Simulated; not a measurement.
**Li$_{2}$F$_{2}$: single-point calculation**

System: Li$_{2}$F$_{2}$, multiplicity 5.
Method: UHF/STO-3G.

The geometry comes from this level: PBE-D4/def2-TZVP.

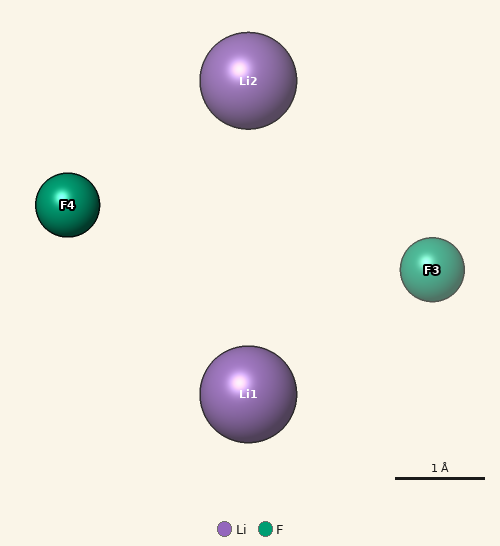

The structure as given in the input (ball-and-stick view, seen at an oblique angle; atoms are numbered from 1 in the order of the input).

## Results in brief

- outcome: converged
- total energy: −5730.9407 eV
- ⟨S²⟩: 6.000
- SCF solution under orbital rotations: stable
- HOMO (either spin): −3.86 eV
- LUMO (either spin): 2.09 eV
- hardware: 4 threads of Intel Xeon, 31 GiB of memory available, shared host
- peak memory: 0.12 GiB

## Input file
```yaml
crystal:
  periodic: [false, false, false]
  atoms:
    - {symbol: Li, position_ang: [-0.151501, -1.717956, -0.470921]}
    - {symbol: Li, position_ang: [0.171451, 1.720304, 0.456657]}
    - {symbol: F, position_ang: [1.833173, -0.832750, 2.448201]}
    - {symbol: F, position_ang: [-1.853124, 0.830401, -2.433938]}
basis:
  gaussian: {orbitals: STO-3G}
magnetization: {spin_polarized: true, initial_magnetization: 4}
hamiltonian: {xc: hf}
scf: {omitted_lower_state_checks: [starts]}
output: {orbitals: {seedname: orbitals}}
```

Launch command:
```bash
dft run in.yaml --threads 4 --pin off --events-out ev --progress --plain --max-ram 3916MiB
```

## What the program printed
```
Functional definition: HF
  name "HF"
  cite "Fock, Z. Phys. 61, 126 (1930) doi:10.1007/BF01340294"
  parent pbe
  exchange = exact_x
  correlation = 0
these checks for a lower state are left out or cut short: starts
258 factors; integrals over basis functions are off by at most 7.6e-4 eV
mean field evaluation 1: about -5729.1740 eV, gradient 8.5e0 eV
mean field evaluation 2: about -5729.2092 eV, gradient 8.5e0 eV
mean field evaluation 4: about -5730.9390 eV, gradient 2.7e-1 eV
mean field evaluation 8: about -5730.9406 eV, gradient 5.2e-3 eV
mean field evaluation 16: about -5730.9407 eV, gradient 5.9e-6 eV
mean field -5730.94066346 eV, -210.6081848109 hartree, gradient 5.8e-6 eV, S^2 6.000108; 0 other end points of the search recorded, 0 dependent functions left out
reference -5730.94066346 eV, -210.6081848109 hartree; 14, 10 occupied and 6, 10 virtual orbitals, 258 factors
Total energy: -5730.94066346 eV, -210.6081848109 hartree
Checks for a lower state left out: starts
```

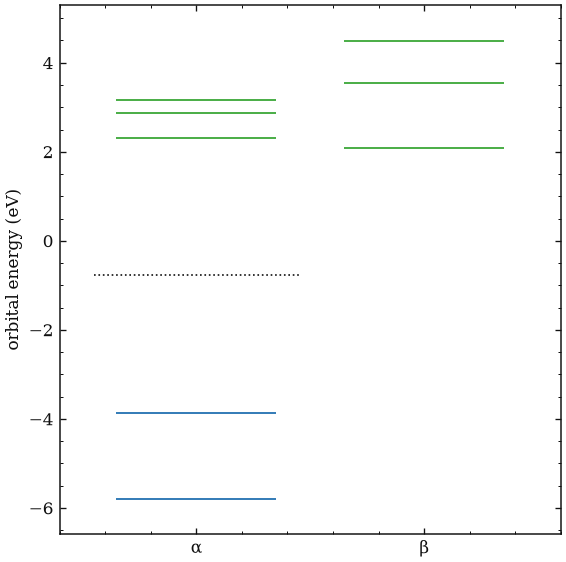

Orbital energies near the frontier for α and β spins; the dotted line parts filled from empty levels, and levels within 0.02 eV of each other stand side by side. α: highest filled −3.86 eV, lowest empty 2.31 eV, 6.17 eV apart; β: highest filled −12.98 eV, lowest empty 2.09 eV, 15.07 eV apart.

Time and hardware: the run behind this (4 atoms in its input) needed 0.1 s (wall time) on 4 threads of Intel Xeon 6975P-C. The machine was shared, and the program was a development build.
